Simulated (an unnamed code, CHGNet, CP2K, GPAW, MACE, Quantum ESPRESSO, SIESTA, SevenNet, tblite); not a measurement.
**Running ScB2(011) slab (81 atoms) with GPAW**

Wanted: GPAW inputs and outputs for ScB2(011) slab (81 atoms), checked against a plane-wave reference.

Main program and level: GPAW 26.7.0; the method is named at each step.

## 1. Starting point

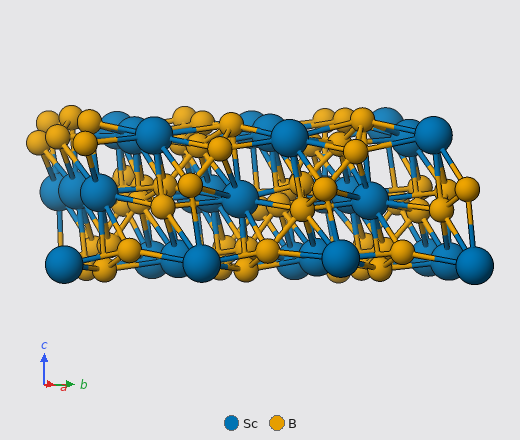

The starting structure, seen from the side, with the c axis up (scandium blue, boron orange). Some periodic images of atoms are drawn too.

The cell holds 81 atoms: 27 Sc and 54 B. Cell: a = 9.450 Å, b = 14.171 Å, c = 19.031 Å, α = 90.0°, β = 90.0°, γ = 70.5°. It derives from ScB2 (P6/mmm (measured, COD)). P6/mmm (COD entry) ScB2 (cell 3.15, 3.15, 3.52, 90, 90, 120), (011) slab of 3 repeat layers, 3 x 3 surface cells, 14 Å of vacuum; atoms within 1.94 Å of the bottom held; every coordinate displaced by a Gaussian of 0.09 Å. Then every atom was moved at random, 0.05 Å r.m.s. a Cartesian component. Vacuum lies along c.

The yardstick, on the same geometry:

* method: Kohn-Sham DFT, PBE, PAW, plane waves (unnamed code); cutoff 420 eV, Γ point, fermi-dirac smearing of 0.05 eV; PAW set soft_2
* r.m.s. force component: 1.457 eV/Å
* longest force: 5 eV/Å
* SCF cycles: 11
* time: 14 s on 8 threads of Arm Neoverse V2, shared host
* CPU time: 1.7 min

## 2. PBE, plane waves 550 eV

Method: Kohn-Sham DFT, PBE, PAW, plane waves.

The input, run.py:

```python
import numpy as np
from ase.io import read
from gpaw import GPAW, FermiDirac, PW
from ase.parallel import parprint as print

atoms = read("structure.xyz")
atoms.calc = GPAW(
    mode=PW(550),
    xc="PBE",
    kpts={"size": (1, 1, 1), "gamma": True},
    occupations=FermiDirac(0.05),
    maxiter=200,
    symmetry={"point_group": False},
    nbands=273,
    txt="gpaw.txt",
)
energy = atoms.get_potential_energy(force_consistent=True)
forces = atoms.get_forces()
print(f"energy {energy:.6f} eV")
print("forces (eV/A)")
for i, (a, f) in enumerate(zip(atoms, forces)):
    print(f"{i:4d} {a.symbol:2s} {f[0]:10.5f} {f[1]:10.5f} {f[2]:10.5f}")
print(f"Fermi level {atoms.calc.get_fermi_level():.4f} eV")
for k in range(len(atoms.calc.get_ibz_k_points())):
    for s in range(atoms.calc.get_number_of_spins()):
        e = atoms.calc.get_eigenvalues(kpt=k, spin=s)
        n = np.searchsorted(e, atoms.calc.get_fermi_level())
        print(f"k {k} spin {s} levels about the Fermi level:", np.round(e[max(n - 6, 0):n], 4).tolist(), "|", np.round(e[n:n + 6], 4).tolist())
```

The input, structure.xyz:

```xyz
81
Lattice="9.45000 0.00000 0.00000 4.72500 13.36003 0.00000 0.00000 0.00000 19.03125" Properties=species:S:1:pos:R:3 pbc="T T T"
Sc 10.83740 4.48109 7.31352
B 9.44660 2.26453 7.73811
B 1.41263 1.81736 7.01701
Sc 1.50203 1.70327 9.52438
B 1.47434 4.05624 10.00549
B 9.24125 3.50060 9.22254
Sc 9.16900 3.20414 11.67358
B 1.26975 1.39733 11.88977
B 9.47533 0.69312 11.42617
Sc 4.47552 4.27174 7.26213
B 2.93352 2.61416 7.62582
B 4.67217 1.90167 6.99360
Sc 4.41655 1.64702 9.65950
B 4.45048 3.95831 9.76779
B 3.05207 3.60908 9.14356
Sc 2.97840 3.39786 11.67929
B 4.58183 1.39452 12.17048
B 3.02976 0.62178 11.26802
Sc 12.57082 8.97380 7.50402
B 10.99782 6.77888 7.73354
B 2.96154 6.47801 6.94165
Sc 3.05471 6.14241 9.44407
B 12.38645 8.45677 9.88997
B 10.88470 8.02911 9.14927
Sc 10.95723 7.55977 11.60297
B 2.97840 5.79785 12.06258
B 10.75481 5.14668 11.24633
Sc 7.79899 4.39919 7.38964
B 5.98615 2.39826 7.81290
B 7.77097 1.78877 7.03281
Sc 7.81420 1.59198 9.67796
B 7.64292 3.96272 9.88883
B 6.16282 3.42097 9.31637
Sc 6.34421 3.19238 11.59479
B 7.77366 1.26252 12.11529
B 6.03883 0.56139 11.55654
Sc 6.22911 8.88215 7.24158
B 4.69159 6.80466 7.67055
B 6.22717 6.25757 7.02424
Sc 6.17491 5.95483 9.57158
B 6.22849 8.57260 9.65798
B 4.81643 7.96057 9.02253
Sc 4.67203 7.74441 11.71716
B 6.02924 5.67734 11.99406
B 4.51691 5.29191 11.27811
Sc 14.05806 13.34627 7.26575
B 12.47712 11.17967 7.70100
B 4.57526 10.84474 6.84497
Sc 4.80632 10.30072 9.47909
B 13.95581 13.11167 9.88921
B 12.49186 12.55335 9.14870
Sc 12.52753 12.26143 11.71411
B 4.50652 10.37754 11.99996
B 12.23071 9.58141 11.16145
Sc 9.26908 8.94254 7.45397
B 7.67042 6.84047 7.71603
[... 21 atom lines left out ...]
B 9.37005 12.49537 9.03356
Sc 9.32276 12.19089 11.52989
B 10.79625 10.17527 12.20569
B 9.55163 9.66745 11.34681
```

Started as:

```sh
$ OMP_NUM_THREADS=1 mpirun -np 4 gpaw python run.py > output.txt
```

Log:

```text
energy -498.824003 eV
forces (eV/A)
   0 Sc   -0.22427   -0.77108   -0.18434
   1 B    -2.66175    1.51518   -0.18097
   2 B     1.32634    1.04195    1.65831
   3 Sc   -0.88945   -1.21418    0.04243
   4 B    -1.09328   -0.04767   -1.92555
   5 B     1.15688    0.29555   -0.76103
   6 Sc    1.91698    0.52312    1.12461
   7 B     4.69713    0.27615    0.08068
   8 B    -4.91717   -0.24894   -0.98662
   9 Sc    1.33503    1.67954   -0.17574
  10 B     0.21848   -2.56548   -1.06520
  11 B    -1.81561   -0.26522    1.84426
  12 Sc    2.23140   -1.06596   -1.24641
  13 B     3.42878    2.22791    1.79931
  14 B    -2.83093   -0.41747   -0.55765
  15 Sc    0.31218   -1.64745    0.95299
  16 B    -0.34671   -1.72222   -2.82627
  17 B    -0.70569    1.97122    1.58336
  18 Sc   -0.84644   -2.18009   -2.02716
  19 B    -2.19924    1.72445   -0.97139
  20 B     1.62989   -0.86480    2.19635
  21 Sc    0.32844   -1.33078    0.29149
  22 B     1.27805    1.13873    0.01754
  23 B     0.44176   -1.08707   -0.35759
[...]
73 B     2.02471    0.36419   -0.24660
  74 B     1.62141   -0.37196    1.52722
  75 Sc    0.37749    1.33165    0.31894
  76 B    -2.75721   -1.06851    1.32091
  77 B    -0.27665    0.09534    1.19809
  78 Sc   -0.38828   -1.08751    1.32957
  79 B     1.76744    0.44394   -2.03711
  80 B    -3.02904   -1.00201   -0.30583
Fermi level 0.1631 eV
k 0 spin 0 levels about the Fermi level: [-0.0601, -0.0436, 0.0008, 0.0809, 0.0947, 0.1572] | [0.2199, 0.2435, 0.406, 0.4652, 0.6531, 0.6684]
```

gpaw.txt:

```text
Input parameters:
  mode=PW(ecut=550.0),
  kpts=MonkhorstPack(size=(1, 1, 1), gamma=True),
  maxiter=200,
  nbands=273,
  occupations=Occupations(name='fermi-dirac', width=0.05, fixmagmom=False),
  symmetry=Symmetry(point_group=False),
  xc=XC(name='PBE')
Diagonalizing LCAO Hamiltonian
Converting LCAO to pw mode
Unit cell  # Å
| periodic |        x |         y |         z |   lengths |    angles |
|----------|----------|-----------|-----------|-----------|-----------|
|      yes | 9.450000 |  0.000000 |  0.000000 |  9.450000 | 90.000000 |
|      yes | 4.725000 | 13.360030 |  0.000000 | 14.170957 | 90.000000 |
|      yes | 0.000000 |  0.000000 | 19.031250 | 19.031250 | 70.523000 |
Number of symmetries: 1
Symmetry operations  # r_c * U_cc + t_c -> r_c
|   | kind |            matrix            |
|---|------|------------------------------|
| 0 |  E   |  1, 0, 0,  0, 1, 0,  0, 0, 1 |
BZ-sampling:
  Number of BZ points: 1
  Number of IBZ points: 1
  Monkhorst-Pack size: [1, 1, 1]
[... lines left out ...]
  Converge bands: occupied
[... lines left out ...]
  MSR1-Mixer
occupation numbers:
  Fermi-Dirac:
    width: 0.0500  # eV
poisson solver:
  ecut: 4400.0  # eV
xc functional:
  name: PBE with 2 nearest neighbor stencil
convergence criteria:
- Maximum [total energy] change in last 3 cyles: 0.0005 eV / valence electron
- Maximum integral of absolute [dens]ity change: 0.0001 electrons / valence electron
- Maximum integral of absolute [eigenst]ate change: 4e-08 eV^2 / valence electron
maximum number of iterations: 200
SCF iterations
|iter     |      energy | eigst |  dens |
|---------|-------------|-------|-------|
|iter:   1| -542.290105 | +1.47 |       |
|iter:   2| -533.995719 | +0.88 | -0.92 |
|iter:   3| -917.496060 | +2.13 | -0.94 |
|iter:   4| -872.237686 | +2.54 | -0.58 |
[...]
|iter:  13| -498.675403 | -0.83 | -1.92 |
|iter:  14| -498.624056 | -1.14 | -2.16 |
|iter:  15| -498.651597c| -1.32 | -2.32 |
|iter:  16| -498.633124c| -1.50 | -2.37 |
|iter:  17| -498.637602c| -1.72 | -2.68 |
[...]
|iter:  25| -498.664912c| -2.99 | -3.55 |
|iter:  26| -498.665283c| -3.13 | -3.82 |
|iter:  27| -498.665953c| -3.28 | -4.04c|
|iter:  28| -498.666129c| -3.41 | -4.09c|
|iter:  29| -498.666490c| -3.56 | -4.23c|
[...]
|iter:  60| -498.667238c| -7.17 | -6.05c|
|iter:  61| -498.667239c| -7.28 | -6.03c|
|iter:  62| -498.667239c| -7.54c| -6.18c|
Converged in 62 steps
Energy contributions relative to reference atoms: (reference = -597452.280882)
Energy contributions:
  Kinetic:         271.184317
  Coulomb:        -227.058634
  Zero:              4.103302
  External:          0.000000
  Xc:             -546.739460
  Entropy:          -0.313528
  Spinorbit:         0.000000
  ----------------------------
  Free energy:    -498.824003
  Extrapolated:   -498.667239
dipole moment: (128.408290, 137.567233, -0.153764)  # |e|*Ang
Fermi level: 0.163
Eigenvalues  # (at kpt = [0.000, 0.000, 0.000])
| band index |      eig [eV] | occ [0-2] |
|------------|---------------|-----------|
|          0 |       -48.815 |     2.000 |
|        ... |               |           |
|        222 |        -0.096 |     1.989 |
|        223 |        -0.074 |     1.983 |
[...]
|        237 |         0.768 |     0.000 |
|        ... |               |           |
|        272 |         3.076 |     0.000 |
Gap: 0.063 eV
Transition (v -> c):
  (s=0, k=0, n=229, [0.00, 0.00, 0.00]) -> (s=0, k=0, n=230, [0.00, 0.00, 0.00])
No difference between direct/indirect transitions
```

Banners, paths, timers and routine set-up lines are dropped from the logs unmarked, and long logs keep their key lines alone; longer cuts are marked.

Against the reference:

```
r.m.s. force component                  : 1.461 eV/Å
r.m.s. difference of force components   : 6.807 meV/Å
longest difference of force vectors     : 23.41 meV/Å
force difference over r.m.s. force      : 0.4672 %
slope of forces against the reference's : 1.002
correlation of force components         : 1
```

Length of the force difference by element (eV/Å):

```csv
element,atoms,mean,most
B,54,0.0095,0.023
Sc,27,0.013,0.022
```

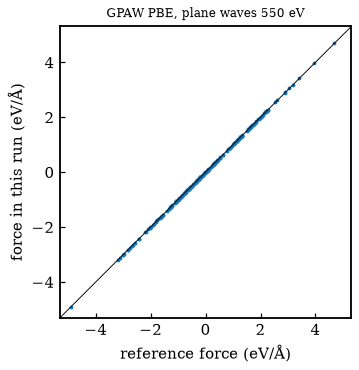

Force components against those of the reference; the line marks equality.

The surroundings of B71, which has 5 bonded neighbours where the commonest count for B is 8, nearest first, numbered as they follow in the input and with coordinates relative to it.

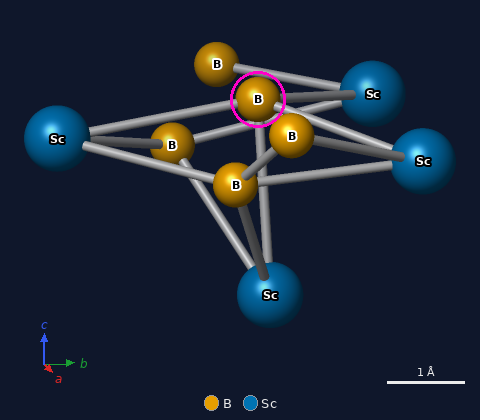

The atoms of the table, within 3.2 Å (arrows a, b, c point along x, y, z); some may hide others; the central atom is ringed.

```csv
atom,x,y,z,distance (Å),bonds,Fx,Fy,Fz (eV/Å)
B71,0.00,0.00,0.00,0.00,5,0.04,-1.00,-1.99
B72,-1.58,-0.83,-0.86,1.98,8,1.60,2.14,1.27
B81,1.93,-0.66,-0.76,2.18,7,-3.03,-1.00,-0.31
Sc70,-1.54,1.81,-0.27,2.39,9,1.22,0.02,-0.25
Sc67,0.24,0.12,-2.55,2.56,12,-0.83,0.40,0.35
Sc79,1.70,1.86,-0.57,2.59,9,-0.39,-1.09,1.33
Sc61,0.09,-2.67,-0.41,2.71,9,0.83,-0.18,0.63
B53,-3.11,0.05,-0.10,3.11,5,0.19,-1.76,-2.09
B80,3.18,-0.16,0.10,3.18,6,1.77,0.44,-2.04
```

Atoms are counted from 1 here, from 0 in the log.

Forces lie 0.47 % from the reference's; the SCF took 62 steps.

## 3. PBE, LCAO sz(dzp), h 0.2 Å

Method: Kohn-Sham DFT, PBE, PAW, atomic orbitals (sz(dzp)).

Edit run.py of step 2 so:

```diff
@@ -2,4 +2,3 @@
 from ase.io import read
-from gpaw import GPAW, FermiDirac, PW
-from ase.parallel import parprint as print
+from gpaw import GPAW, FermiDirac
 
@@ -7,3 +6,5 @@
 atoms.calc = GPAW(
-    mode=PW(550),
+    mode="lcao",
+    basis="sz(dzp)",
+    h=0.2,
     xc="PBE",
@@ -13,3 +14,2 @@
     symmetry={"point_group": False},
-    nbands=273,
     txt="gpaw.txt",
```

structure.xyz is that of step 2.

Started as:

```sh
$ OMP_NUM_THREADS=1 python run.py > output.txt
```

Log:

```text
energy -463.972130 eV
forces (eV/A)
   0 Sc   -0.27835   -0.79911   -0.30483
   1 B    -3.11428    1.70317    0.01847
   2 B     1.69189    0.74055    1.40093
   3 Sc   -0.81337   -1.25863    0.11856
   4 B    -1.15316   -0.30310   -2.34860
   5 B     1.35275    0.35614   -0.79897
[...]
78 Sc   -0.37630   -1.29466    1.54327
  79 B     2.27881    0.71395   -1.72291
  80 B    -3.98433   -1.03714   -0.50642
Fermi level -0.0883 eV
k 0 spin 0 levels about the Fermi level: [-0.3655, -0.3102, -0.2661, -0.2393, -0.1841, -0.1415] | [-0.0806, -0.0395, -0.0292, 0.1533, 0.2083, 0.4013]
```

gpaw.txt:

```text
Input parameters:
  mode=LCAO(),
  basis={'default': 'sz(dzp)'},
  h=0.2,
  kpts=MonkhorstPack(size=(1, 1, 1), gamma=True),
  maxiter=200,
  occupations=Occupations(name='fermi-dirac', width=0.05, fixmagmom=False),
[... lines left out ...]
  Fermi-Dirac:
[... lines left out ...]
convergence criteria:
- Maximum [total energy] change in last 3 cyles: 0.0005 eV / valence electron
[... lines left out ...]
Converged in 21 steps
[... lines left out ...]
  Free energy:    -463.972130
[... lines left out ...]
Fermi level: -0.088
[... lines left out ...]
|        ... |               |           |
|        279 |         2.969 |     0.000 |
Gap: 0.061 eV
Transition (v -> c):
  (s=0, k=0, n=228, [0.00, 0.00, 0.00]) -> (s=0, k=0, n=229, [0.00, 0.00, 0.00])
No difference between direct/indirect transitions
```

Numbers from this run, and their distance from the reference:

- r.m.s. force component: 1.598 eV/Å
- r.m.s. difference of force components: 243 meV/Å
- longest difference of force vectors: 1146 meV/Å
- force difference over r.m.s. force: 16.68 %
- slope of forces against the reference's: 1.088
- correlation of force components: 0.9916

This is a coarse setting, run to see what it loses.

Against the first run (0.47 %), the force difference from the reference is 17 % (21 SCF steps against 62).

## 4. All runs compared

Differences are against the plane-wave reference, forces as r.m.s. over components; share is that over the reference's r.m.s. force, slope the least-squares factor from reference forces to these. Total energies of different programs have different zeros and aren't compared.

```csv
run,"Δ force, r.m.s. (meV/Å)",share (%),slope,cores,CPU time,memory (GiB)
reference,-,-,-,8,1.7 min,2.6
"GPAW PBE, plane waves 550 eV",6.81,0.467,1.002,4,-,-
"GPAW PBE, LCAO sz(dzp), h 0.2 Å (coarse)",243,16.7,1.088,1,-,-
```

Rows marked coarse were listed beforehand as settings not expected to be converged; some can still land near the reference.

CPU time is summed over cores on a shared host, where runs went side by side, so it is rough.

Further runs of this program without a result: GPAW PBE, LCAO dzp, h 0.2 Å (cut off at its time limit); GPAW LDA, LCAO dzp, h 0.2 Å (cut off at its time limit); GPAW PBE, LCAO szp(dzp), h 0.2 Å (cut off at its time limit).

## 5. Summary of results

```json
{"nearest in forces": "GPAW PBE, plane waves 550 eV, 0.47 %"}
```

In words: PBE on plane waves or a grid with other potentials, cutoffs or grids, coarse settings apart, differs from the reference by 0.47 % (GPAW PBE, plane waves 550 eV) of the r.m.s. force; this holds the reference's own error, so differences of a few per cent don't tell which side is nearer the exact PBE result. Runs with settings chosen to be coarse differ by 17 % (GPAW PBE, LCAO sz(dzp), h 0.2 Å), their programs' other errors included. The electron count is odd in these runs, and they have no spin polarisation, so the unpaired electron is spread evenly over both spins. The published positions, changed by the recipe (random displacements or longer bonds to H), lie far from the minimum at this level of theory. The electron count is odd and the run has no spin polarisation, so levels at the top are partly filled by construction. The electronic-structure runs sample only Γ, in a cell whose shortest periodic width is 9 Å, which is coarse for a cell with partly filled levels.

[Also dropped from logs without a mark: logging warnings of Python, and SIESTA's first energy breakdown and zero terms.]

[Logs are printed without paths, hosts, clocks, repeated set-up lines and the standing remarks that a program may print on its own settings, such as how far it seeks lower states.]

[Hosts, paths, dates, database ids (printed as entryN), source tags and the programs' standing remarks are cut or masked in the printed files.]

[This study's Quantum ESPRESSO runs used version 7.5.]
